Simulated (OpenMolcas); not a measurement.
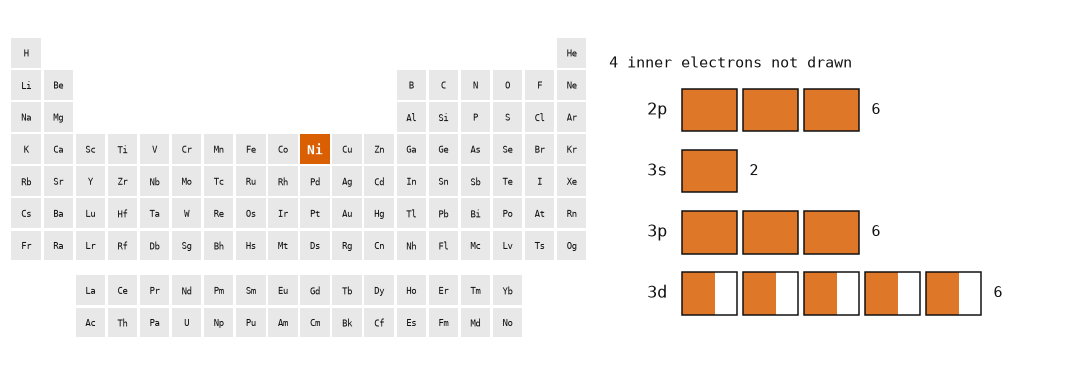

Left, the place of nickel in the periodic table; right, the outer shells of the leading configuration of the lowest level: a box for each of the 2l + 1 orbitals, shaded by the share of the shell that is filled, with the electron count at the right.

## Multiconfigurational calculation for Ni⁴⁺ (part 1 of 2)

Ni⁴⁺, among 3 point charges of −1.5 e at 2.06 Å, trigonal planar (D3h), whose field is part of the energies. Computed at this level: state-averaged CASSCF, active space 6 electrons in the shell 3d, basis ANO-RCC-VDZP, DKH2 scalar Hamiltonian, spin-orbit coupling by RASSI with atomic mean-field integrals (OpenMolcas).

## Output (extracts)
```
--- SEWARD ---
Basis set label: NI.ANO-RCC...5S4P2D1F.

      Electronic valence basis set:
      ------------------
      Associated Effective Charge  28.000000 au
      Associated Actual Charge     28.000000 au
      Nuclear Model: Point charge

      Shell  nPrim  nBasis  Cartesian Spherical Contaminant
         s      21       5        X
         p      15       4        X
         d      10       2                 X
         f       6       1                 X
                  Relativistic Douglas-Kroll-Hess integrals:
                    - DKH order of Hamiltonian: 2
                    - DKH order of Properties : 0
                  Atomic mean-field integrals
--- RASSCF ---
Wave function specifications:
      -----------------------------

      Number of closed shell electrons          18
      Number of electrons in active shells       6
      Max number of holes in RAS1 space          0
      Max nr of electrons in RAS3 space          0
      Number of inactive orbitals                9
      Number of active orbitals                  5
      Number of secondary orbitals              20
      Spin quantum number                      2.0
      State symmetry                             1
Orbital specifications:
      -----------------------

      Symmetry species                           1
                                                 a
      Frozen orbitals                            0
      Inactive orbitals                          9
      Active orbitals                            5
      RAS1 orbitals                              0
      RAS2 orbitals                              5
      RAS3 orbitals                              0
      Secondary orbitals                        20
      Deleted orbitals                           0
      Number of basis functions                 34
      Number of CSFs                             5
      Number of root(s) required                 5
      Iter CI   SX   CI       RASSCF       Energy    max ROT     max BLB   max BLB  Level Ln srch  Step   QN
          iter iter root      energy       change     param      element    value   shift minimum  type update
 Nr of preliminary CI iterations:   1
      Total energies have been shifted. Add                -1000.00 au
        1   1    7    0  -518.72865658    0.00E+00  -2.08E-01*  10  23 1  8.71E-01*  0.00   0.00    SX    NO
        2   1    7    0  -519.57979587   -8.51E-01* -3.78E-02    9  22 1  4.12E-01*  0.00   0.00    SX    NO
        3   1    6    0  -519.61595822   -3.62E-02*  3.21E-02    8  21 1 -9.82E-02*  0.00   0.00    SX    NO
        4   1    6    0  -519.62324106   -7.28E-03* -1.73E-02    9  22 1  7.38E-02*  0.00   0.00    SX    NO
        5   1    6    0  -519.62545866   -2.22E-03* -6.37E-03    8  21 1 -4.09E-02*  0.00   0.63    QN   YES
        6   1    5    0  -519.62667881   -1.22E-03* -2.85E-04    8  21 1 -1.13E-03*  0.00   1.04    QN   YES
        7   1    3    0  -519.62668055   -1.75E-06*  4.08E-06    9  22 1  5.64E-05   0.00   1.00    QN   YES
        8   1    3    0  -519.62668055   -1.22E-09  -5.81E-07    9  22 1  6.96E-06   0.00   1.15    QN   YES
      Convergence after  8 iterations
        9   1    3    0  -519.62668055   -2.18E-11  -5.81E-07    7  14 1  1.49E-07   0.00   1.15    QN   YES
      Natural orbitals and occupation numbers for root  1
      sym 1:   1.000000   1.000000   2.000000   1.000000   1.000000
      Natural orbitals and occupation numbers for root  2
      sym 1:   1.000000   2.000000   1.000000   1.000000   1.000000
      Natural orbitals and occupation numbers for root  3
      sym 1:   1.000000   2.000000   1.000000   1.000000   1.000000
::    RASSCF root number  1 Total energy:  -1519.63630070
::    RASSCF root number  2 Total energy:  -1519.63269380
::    RASSCF root number  3 Total energy:  -1519.63269379
::    RASSCF root number  4 Total energy:  -1519.61585724
::    RASSCF root number  5 Total energy:  -1519.61585724
--- RASSCF ---
Wave function specifications:
      -----------------------------

      Number of closed shell electrons          18
      Number of electrons in active shells       6
      Max number of holes in RAS1 space          0
      Max nr of electrons in RAS3 space          0
      Number of inactive orbitals                9
      Number of active orbitals                  5
      Number of secondary orbitals              20
      Spin quantum number                      1.0
      State symmetry                             1
Orbital specifications:
      -----------------------

      Symmetry species                           1
                                                 a
      Frozen orbitals                            0
      Inactive orbitals                          9
      Active orbitals                            5
      RAS1 orbitals                              0
      RAS2 orbitals                              5
      RAS3 orbitals                              0
      Secondary orbitals                        20
      Deleted orbitals                           0
      Number of basis functions                 34
      Number of CSFs                            45
      Number of root(s) required                45
      Iter CI   SX   CI       RASSCF       Energy    max ROT     max BLB   max BLB  Level Ln srch  Step   QN
          iter iter root      energy       change     param      element    value   shift minimum  type update
 Nr of preliminary CI iterations:   1
      Total energies have been shifted. Add                -1000.00 au
        1   1    6    0  -519.42314919    0.00E+00  -8.79E-03   10  23 1 -2.40E-02*  0.00   0.00    SX    NO
        2   1    6    0  -519.42378382   -6.35E-04* -3.59E-03    8  20 1 -1.88E-02*  0.00   0.00    SX    NO
        3   1    6    0  -519.42390120   -1.17E-04* -2.34E-03    8  20 1  8.91E-03*  0.00   0.00    SX    NO
        4   1    6    0  -519.42394061   -3.94E-05* -1.36E-03    8  20 1 -5.58E-03*  0.00   0.00    SX    NO
        5   1    5    0  -519.42395460   -1.40E-05* -5.09E-04    8  20 1  3.28E-03*  0.00   0.63    QN   YES
        6   1    3    0  -519.42396223   -7.63E-06*  1.05E-06   10  23 1 -4.23E-06   0.00   1.00    QN   YES
        7   1    2    0  -519.42396223   -2.30E-11   2.77E-08    7  22 1 -2.44E-07   0.00   1.01    QN   YES
      Convergence after  7 iterations
        8   1    2    0  -519.42396223   -1.82E-12   2.77E-08    7  22 1 -3.32E-08   0.00   1.01    QN   YES
      Natural orbitals and occupation numbers for root  1
      sym 1:   1.000083   1.500000   1.000000   1.500000   0.999917
      Natural orbitals and occupation numbers for root  2
      sym 1:   0.999917   1.500000   1.000000   1.500000   1.000083
      Natural orbitals and occupation numbers for root  3
      sym 1:   1.096424   0.999966   1.807151   1.000034   1.096425
::    RASSCF root number  1 Total energy:  -1519.49949285
::    RASSCF root number  2 Total energy:  -1519.49949285
::    RASSCF root number  3 Total energy:  -1519.49775983
::    RASSCF root number  4 Total energy:  -1519.49775983
::    RASSCF root number  5 Total energy:  -1519.49657678
::    RASSCF root number  6 Total energy:  -1519.49657561
::    RASSCF root number  7 Total energy:  -1519.49507189
::    RASSCF root number  8 Total energy:  -1519.49507189
::    RASSCF root number  9 Total energy:  -1519.49391884
::    RASSCF root number 10 Total energy:  -1519.49391884
::    RASSCF root number 11 Total energy:  -1519.49358856
::    RASSCF root number 12 Total energy:  -1519.48243578
::    RASSCF root number 13 Total energy:  -1519.48243578
::    RASSCF root number 14 Total energy:  -1519.48186197
::    RASSCF root number 15 Total energy:  -1519.47708261
::    RASSCF root number 16 Total energy:  -1519.47708261
::    RASSCF root number 17 Total energy:  -1519.47403988
::    RASSCF root number 18 Total energy:  -1519.47403395
::    RASSCF root number 19 Total energy:  -1519.47396509
::    RASSCF root number 20 Total energy:  -1519.47396509
::    RASSCF root number 21 Total energy:  -1519.47282906
::    RASSCF root number 22 Total energy:  -1519.46211475
::    RASSCF root number 23 Total energy:  -1519.46062047
::    RASSCF root number 24 Total energy:  -1519.46062047
::    RASSCF root number 25 Total energy:  -1519.45886779
::    RASSCF root number 26 Total energy:  -1519.45886779
::    RASSCF root number 27 Total energy:  -1519.45752708
::    RASSCF root number 28 Total energy:  -1519.45752367
::    RASSCF root number 29 Total energy:  -1519.45545731
::    RASSCF root number 30 Total energy:  -1519.45545731
--- RASSCF ---
Wave function specifications:
      -----------------------------

      Number of closed shell electrons          18
      Number of electrons in active shells       6
      Max number of holes in RAS1 space          0
      Max nr of electrons in RAS3 space          0
      Number of inactive orbitals                9
      Number of active orbitals                  5
      Number of secondary orbitals              20
      Spin quantum number                      0.0
      State symmetry                             1
Orbital specifications:
      -----------------------

      Symmetry species                           1
                                                 a
      Frozen orbitals                            0
      Inactive orbitals                          9
      Active orbitals                            5
      RAS1 orbitals                              0
      RAS2 orbitals                              5
      RAS3 orbitals                              0
      Secondary orbitals                        20
      Deleted orbitals                           0
      Number of basis functions                 34
      Number of CSFs                            50
      Number of root(s) required                50
      Iter CI   SX   CI       RASSCF       Energy    max ROT     max BLB   max BLB  Level Ln srch  Step   QN
          iter iter root      energy       change     param      element    value   shift minimum  type update
 Nr of preliminary CI iterations:   1
      Total energies have been shifted. Add                -1000.00 au
        1   1    6    0  -519.32300981    0.00E+00  -4.14E-03   10  23 1 -1.13E-02*  0.00   0.00    SX    NO
        2   1    6    0  -519.32316851   -1.59E-04* -1.66E-03    8  20 1 -9.45E-03*  0.00   0.00    SX    NO
        3   1    6    0  -519.32319787   -2.94E-05* -1.09E-03    8  20 1  4.47E-03*  0.00   0.00    SX    NO
        4   1    5    0  -519.32320782   -9.94E-06* -6.34E-04    8  20 1 -2.81E-03*  0.00   0.00    SX    NO
        5   1    5    0  -519.32321135   -3.53E-06* -2.38E-04    8  20 1  1.66E-03*  0.00   0.63    QN   YES
        6   1    2    0  -519.32321329   -1.94E-06* -3.30E-07   10  23 1 -1.25E-06   0.00   1.00    QN   YES
        7   1    2    0  -519.32321329   -4.09E-12   3.48E-08    7  22 1 -1.62E-07   0.00   1.02    QN   YES
      Convergence after  7 iterations
        8   1    2    0  -519.32321329   -1.59E-12   3.48E-08    8  20 1 -1.30E-08   0.00   1.02    QN   YES
      Natural orbitals and occupation numbers for root  1
      sym 1:   1.000000   1.000000   2.000000   1.000000   1.000000
      Natural orbitals and occupation numbers for root  2
      sym 1:   1.000000   1.000000   2.000000   1.000000   1.000000
      Natural orbitals and occupation numbers for root  3
      sym 1:   1.000101   1.500000   1.000000   0.999899   1.500000
::    RASSCF root number  1 Total energy:  -1519.43797919
::    RASSCF root number  2 Total energy:  -1519.43797919
::    RASSCF root number  3 Total energy:  -1519.43433005
::    RASSCF root number  4 Total energy:  -1519.43433005
::    RASSCF root number  5 Total energy:  -1519.43091793
::    RASSCF root number  6 Total energy:  -1519.43091793
::    RASSCF root number  7 Total energy:  -1519.42797521
::    RASSCF root number  8 Total energy:  -1519.42797110
::    RASSCF root number  9 Total energy:  -1519.42611954
::    RASSCF root number 10 Total energy:  -1519.42611954
::    RASSCF root number 11 Total energy:  -1519.42600961
::    RASSCF root number 12 Total energy:  -1519.42578676
::    RASSCF root number 13 Total energy:  -1519.42578676
::    RASSCF root number 14 Total energy:  -1519.41927149
::    RASSCF root number 15 Total energy:  -1519.41902516
::    RASSCF root number 16 Total energy:  -1519.41902516
::    RASSCF root number 17 Total energy:  -1519.41764437
::    RASSCF root number 18 Total energy:  -1519.41764437
::    RASSCF root number 19 Total energy:  -1519.41526906
::    RASSCF root number 20 Total energy:  -1519.41526311
::    RASSCF root number 21 Total energy:  -1519.41314892
::    RASSCF root number 22 Total energy:  -1519.41314892
::    RASSCF root number 23 Total energy:  -1519.38697175
::    RASSCF root number 24 Total energy:  -1519.37419586
::    RASSCF root number 25 Total energy:  -1519.37419585
::    RASSCF root number 26 Total energy:  -1519.36391094
::    RASSCF root number 27 Total energy:  -1519.36391094
::    RASSCF root number 28 Total energy:  -1519.35503501
::    RASSCF root number 29 Total energy:  -1519.33924012
::    RASSCF root number 30 Total energy:  -1519.33923637
```

(Continued in part 2.) Outcome of the run: converged.

The OpenMolcas run behind this took 29 s of wall time on one thread (processor not recorded). The command was `OMP_NUM_THREADS=1 MOLCAS_MEM=1689 MOLCAS_PROJECT=a pymolcas a.inp > a.log`.
